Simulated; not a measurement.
# C₂H₆F₂Sn: single points with varied inputs, part 2 of 2

Gaussian basis; the settings change from run to run. Earlier steps stand in the parts before.

**7. LC-wPBE/def2-SVPD**

This run has coordinates scaled by 1.25, high accuracy.

Input file in.yaml:

```yaml
crystal:
  periodic: [false, false, false]
  atoms:
    - {symbol: C, position_ang: [-1.773256, 0.432561, 0.159879]}
    - {symbol: C, position_ang: [-0.522913, -0.965192, -0.166505]}
    - {symbol: Sn, position_ang: [1.973139, -0.059810, -0.086056]}
    - {symbol: F, position_ang: [2.061330, 1.767567, -1.637845]}
    - {symbol: F, position_ang: [2.207361, 1.040554, 2.032768]}
    - {symbol: H, position_ang: [-1.670594, 1.424611, -0.771298]}
    - {symbol: H, position_ang: [-3.050559, -0.050850, 0.114412]}
    - {symbol: H, position_ang: [-1.585459, 0.996549, 1.388065]}
    - {symbol: H, position_ang: [-0.618729, -1.961394, 0.762603]}
    - {symbol: H, position_ang: [-0.704120, -1.533956, -1.394717]}
    - {symbol: H, position_ang: [3.765676, -1.161888, -0.375555]}
basis:
  gaussian: {orbitals: def2-SVPD}
hamiltonian: {xc: {name: LC-wPBE}}
accuracy: high
```

The run is started by

```
> dft run in.yaml --threads 2 --pin off --events-out ev --progress --plain --max-ram 32768MiB --backend cpu
```

What it wrote (excerpt; [...] marks lines left out):

```text
Functional definition: LC-wPBE
  name "LC-wPBE"
  cite "Vydrov & Scuseria, J. Chem. Phys. 125, 234109 (2006) doi:10.1063/1.2409292"
  cite "Heyd & Scuseria, J. Chem. Phys. 120, 7274 (2004) doi:10.1063/1.1668634"
  cite "Ernzerhof & Perdew, J. Chem. Phys. 109, 3313 (1998) doi:10.1063/1.476928"
  cite "Perdew, Burke & Ernzerhof, Phys. Rev. Lett. 77, 3865 (1996) doi:10.1103/PhysRevLett.77.3865"
  parent pbe
[...]
3628 factors; integrals over basis functions are off by at most 3.6e-9 eV
1115 factors; integrals over basis functions are off by at most 2.3e-9 eV
[...]
mean field -13420.33274948 eV, -493.1881319150 hartree, gradient 3.2e-8 eV, S^2 0.000000; 0 other end points of the search recorded, 0 dependent functions left out
reference -13420.33274948 eV, -493.1881319150 hartree; 29, 29 occupied and 137, 137 virtual orbitals, 3628 factors
Total energy: -13420.33274948 eV, -493.1881319150 hartree
```

Wall time 36 s (2 threads, shared host); peak memory 1.1 GiB.

**8. MP2/def2-TZVPP**

Set apart from the defaults: unrestricted orbitals, a grid of angular degree 47, high accuracy.

Input file in.yaml:

```yaml
crystal:
  periodic: [false, false, false]
  atoms:
    - {symbol: C, position_ang: [-1.418605, 0.346049, 0.127903]}
    - {symbol: C, position_ang: [-0.418330, -0.772153, -0.133204]}
    - {symbol: Sn, position_ang: [1.578511, -0.047848, -0.068844]}
    - {symbol: F, position_ang: [1.649064, 1.414054, -1.310276]}
    - {symbol: F, position_ang: [1.765889, 0.832443, 1.626214]}
    - {symbol: H, position_ang: [-1.336475, 1.139689, -0.617039]}
    - {symbol: H, position_ang: [-2.440447, -0.040680, 0.091529]}
    - {symbol: H, position_ang: [-1.268367, 0.797239, 1.110452]}
    - {symbol: H, position_ang: [-0.494983, -1.569115, 0.610083]}
    - {symbol: H, position_ang: [-0.563296, -1.227165, -1.115774]}
    - {symbol: H, position_ang: [3.012541, -0.929511, -0.300444]}
basis:
  gaussian: {orbitals: def2-TZVPP, final_grid: {core_spheres: 20, valence_spheres: 16, degree: 47}}
magnetization: {spin_polarized: true, initial_magnetization: 0}
hamiltonian: {xc: {name: HF}}
correlation: {method: mp2}
accuracy: high
output: {forces: true}
```

Launched as before.

What it wrote (excerpt; [...] marks lines left out):

```text
Functional definition: HF
  name "HF"
  cite "Fock, Z. Phys. 61, 126 (1930) doi:10.1007/BF01340294"
  parent pbe
[...]
4659 factors; integrals over basis functions are off by at most 3.2e-8 eV
[...]
mean field -13378.19155127 eV, -491.6394714451 hartree, gradient 1.7e-8 eV, S^2 0.000000; 0 other end points of the search recorded, 0 dependent functions left out
8 core orbitals not correlated: weight in the atoms' cores, before any rotation towards them, 1.000 or more for the frozen orbitals, at most 0.000 for the correlated occupied ones
reference -13378.19155127 eV, -491.6394714451 hartree; 21, 21 occupied and 229, 229 virtual orbitals, 4659 factors
second order -32.19846557 eV of doubles, -0.00000000 eV of singles
[...]
Total energy: -13410.39001683 eV, -492.8227432298 hartree
Atom 0 at    -1.418605     0.346049     0.127903 Å, force    -0.195700     0.213974     0.050174 eV/Å
Atom 1 at    -0.418330    -0.772153    -0.133204 Å, force     0.335250    -0.172696    -0.047279 eV/Å
Atom 2 at     1.578511    -0.047848    -0.068844 Å, force     0.003640    -0.095000    -0.019309 eV/Å
Atom 3 at     1.649064     1.414054    -1.310276 Å, force    -0.002481    -0.095001     0.082516 eV/Å
Atom 4 at     1.765889     0.832443     1.626214 Å, force    -0.010467    -0.056469    -0.111849 eV/Å
Atom 5 at    -1.336475     1.139689    -0.617039 Å, force     0.008602    -0.094770     0.077279 eV/Å
Atom 6 at    -2.440447    -0.040680     0.091529 Å, force     0.131700     0.038641     0.002490 eV/Å
Atom 7 at    -1.268367     0.797239     1.110452 Å, force     0.001367    -0.058001    -0.107960 eV/Å
Atom 8 at    -0.494983    -1.569115     0.610083 Å, force     0.009202     0.091556    -0.075111 eV/Å
Atom 9 at    -0.563296    -1.227165    -1.115774 Å, force     0.016403     0.056095     0.103247 eV/Å
Atom 10 at     3.012541    -0.929511    -0.300444 Å, force    -0.297516     0.171670     0.045801 eV/Å
Dipole moment:    -0.342542    -0.768989    -0.138694 e Å
```

It took 5.6 min on 2 threads, shared host; peak memory 2.6 GiB.

Largest force 0.380 eV/Å, dipole 4.10 D, ⟨S²⟩ 0.000.

**9. B3LYP/def2-TZVP**

This run has unrestricted orbitals, D3(BJ) with three-body dispersion, high accuracy, the search for lower states set to off.

Changes to in.yaml since step 8:

```diff
@@ -15,7 +15,6 @@
 basis:
-  gaussian: {orbitals: def2-TZVPP, final_grid: {core_spheres: 20, valence_spheres: 16, degree: 47}}
+  gaussian: {orbitals: def2-TZVP}
 magnetization: {spin_polarized: true, initial_magnetization: 0}
-hamiltonian: {xc: {name: HF}}
-correlation: {method: mp2}
+hamiltonian: {xc: {name: B3LYP}, dispersion: d3bjatm}
 accuracy: high
-output: {forces: true}
+scf: {lower_state_search: off}
```

The command is unchanged.

What it wrote (excerpt; [...] marks lines left out):

```text
Functional definition: B3LYP
  name "B3LYP"
  cite "Stephens, Devlin, Chabalowski & Frisch, J. Phys. Chem. 98, 11623 (1994) doi:10.1021/j100096a001"
  cite "Becke, Phys. Rev. A 38, 3098 (1988) doi:10.1103/PhysRevA.38.3098"
  cite "Lee, Yang & Parr, Phys. Rev. B 37, 785 (1988) doi:10.1103/PhysRevB.37.785"
  cite "Vosko, Wilk & Nusair, Can. J. Phys. 58, 1200 (1980) doi:10.1139/p80-159"
[...]
3943 factors; integrals over basis functions are off by at most 3.1e-8 eV
[...]
mean field -13444.42104170 eV, -494.0733603266 hartree, gradient 1.7e-8 eV, S^2 0.000000; 0 other end points of the search recorded, 0 dependent functions left out
reference -13444.42109039 eV, -494.0733621161 hartree; 29, 29 occupied and 181, 181 virtual orbitals, 3943 factors
Total energy: -13444.80030217 eV, -494.0872978918 hartree
Checks for a lower state left out: stability, starts, cluster_reference, orbital_swaps, neighbouring_geometries, increment
```

It took 29 s on 2 threads, shared host; peak memory 1.3 GiB.

⟨S²⟩ 0.000.

**10. wPBEh/def2-TZVPP**

Set apart from the defaults: multiplicity 3.

Changes to in.yaml since step 9:

```diff
@@ -15,6 +15,5 @@
 basis:
-  gaussian: {orbitals: def2-TZVP}
-magnetization: {spin_polarized: true, initial_magnetization: 0}
-hamiltonian: {xc: {name: B3LYP}, dispersion: d3bjatm}
-accuracy: high
-scf: {lower_state_search: off}
+  gaussian: {orbitals: def2-TZVPP}
+magnetization: {spin_polarized: true, initial_magnetization: 2}
+hamiltonian: {xc: {name: wPBEh}}
+output: {forces: true}
```

The command is unchanged.

What it wrote (excerpt; [...] marks lines left out):

```text
Functional definition: wPBEh
  name "wPBEh"
  cite "Heyd, Scuseria & Ernzerhof, J. Chem. Phys. 118, 8207 (2003) doi:10.1063/1.1564060"
  cite "Krukau, Vydrov, Izmaylov & Scuseria, J. Chem. Phys. 125, 224106 (2006) doi:10.1063/1.2404663"
  cite "Heyd & Scuseria, J. Chem. Phys. 120, 7274 (2004) doi:10.1063/1.1668634"
  cite "Ernzerhof & Perdew, J. Chem. Phys. 109, 3313 (1998) doi:10.1063/1.476928"
  cite "Perdew, Burke & Ernzerhof, Phys. Rev. Lett. 77, 3865 (1996) doi:10.1103/PhysRevLett.77.3865"
  parent pbe
[...]
1487 factors; their error is unknown
115 factors; integrals over basis functions are off by at most 3.0e-7 eV
[...]
mean field -13429.43947725 eV, -493.5227979880 hartree, gradient 2.9e-5 eV, S^2 2.007364; 4 other end points of the search recorded, 0 dependent functions left out
[...]
Atom 1 at    -0.418330    -0.772153    -0.133204 Å, force    -6.807588    -1.746700    -0.077107 eV/Å
Atom 2 at     1.578511    -0.047848    -0.068844 Å, force     1.805281     1.806398     0.287429 eV/Å
Atom 3 at     1.649064     1.414054    -1.310276 Å, force    -0.082869     0.842137    -0.637780 eV/Å
Atom 4 at     1.765889     0.832443     1.626214 Å, force    -0.020893     0.535709     0.915360 eV/Å
Atom 5 at    -1.336475     1.139689    -0.617039 Å, force    -0.076020    -0.015636    -0.054531 eV/Å
Atom 6 at    -2.440447    -0.040680     0.091529 Å, force    -0.064561    -0.242598    -0.045599 eV/Å
Atom 7 at    -1.268367     0.797239     1.110452 Å, force    -0.071779    -0.036344     0.049961 eV/Å
Atom 8 at    -0.494983    -1.569115     0.610083 Å, force     0.652569     0.069869     0.273112 eV/Å
Atom 9 at    -0.563296    -1.227165    -1.115774 Å, force     0.630657     0.178171    -0.274925 eV/Å
Atom 10 at     3.012541    -0.929511    -0.300444 Å, force     2.801548    -1.691429    -0.446968 eV/Å
Dipole moment:    -0.815190    -0.695902    -0.105662 e Å
```

Run time: 61 s. Hardware: 2 threads, shared host; peak memory 0.99 GiB.

Largest force 7.029 eV/Å, dipole 5.17 D, ⟨S²⟩ 2.007.

**11. The runs in one table**

```
             level  charge  multiplicity  geometry  functions  energy (eV)     time
revPBE0/def2-mTZVP       0             1    scaled        130   -13436.954    6.5 s
     B97M-V/STO-3G       0             1    scaled         53  -169817.705     13 s
  wB97X/def2-TZVPD       0             3   relaxed        264   -13435.695     86 s
r2SCAN50/def2-SVPD      -1             2   relaxed        166   -13427.367  5.2 min
  MP2/x2c-TZVPPall       0             1   relaxed        268  -175611.200     72 s
 LC-wPBE/def2-SVPD       0             1    scaled        166   -13420.333     36 s
    MP2/def2-TZVPP       0             1   relaxed        258   -13410.390  5.6 min
   B3LYP/def2-TZVP       0             1   relaxed        210   -13444.800     29 s
  wPBEh/def2-TZVPP       0             3   relaxed        258   -13429.440     61 s
```

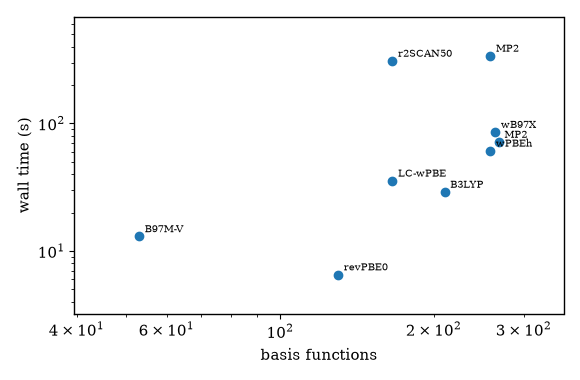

Wall time against the number of basis functions (shared host).

**12. Summary of results**

What follows sums up all 2 parts.

```
                                         quantity                      value
                                             runs                          9
                                         quickest  revPBE0/def2-mTZVP, 6.5 s
                                          slowest    MP2/def2-TZVPP, 5.6 min
spread of total energies, same state and geometry                162200.8 eV
                  dipole, same state and geometry             4.08 to 4.10 D
```

In words: MP2/def2-TZVPP took 52 times as long as revPBE0/def2-mTZVP. The jobs differ in tasks and options as well as level. The totals spread over 162201 eV; they can't be compared across methods or bases. Some of these runs are scalar-relativistic and others not, which shifts the totals of all-electron atoms past neon by eV; core potentials, where a basis has them, take the core out of the total altogether. At the PBE0-D4/def2-TZVP geometry and in the same state, runs without warnings or point charges leave forces up to 0.38 eV/Å (MP2/def2-TZVPP), against 6.6 eV/Å where the atoms were moved.
